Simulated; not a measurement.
# Electron bands of LaB₆

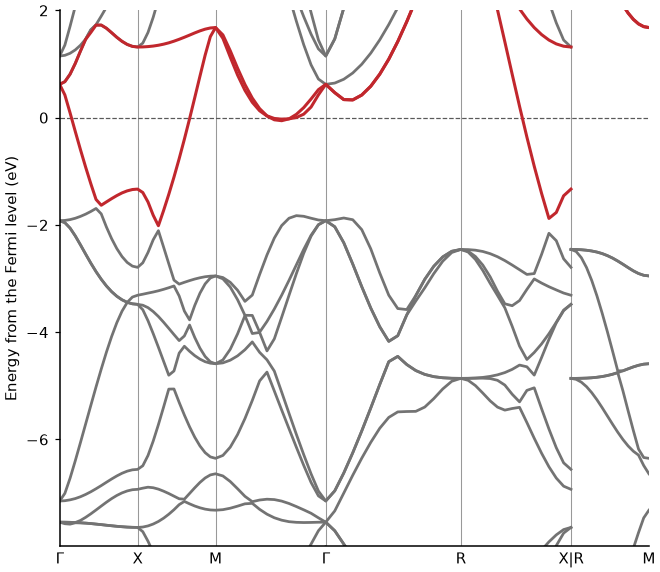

LaB₆, cubic, space group Pm3̄m (No. 221); a = 4.157 Å. These bands were calculated with the PBEsol+U functional (a plane-wave cutoff of 420 eV and 8 × 8 × 8 k-points). Zero is the Fermi level.

There is no gap: two bands pass through the Fermi level on the path. The lowest of them runs from −2.02 eV between X and M (about 27 % of the way from X) to 3.16 eV between R and Γ (about 13 % of the way from R). Another, higher up, runs from −0.03 eV between Γ and M (about 40 % of the way from Γ) to 3.56 eV at R.

Cost of the run (SCF, bands and DOS, PBEsol+U, LaB6, 7 atoms, k-mesh 8×8×8, cutoff 420 eV, dense mesh 14×14×14): 11 s of wall time on 2 threads of Arm Neoverse V2, shared host.
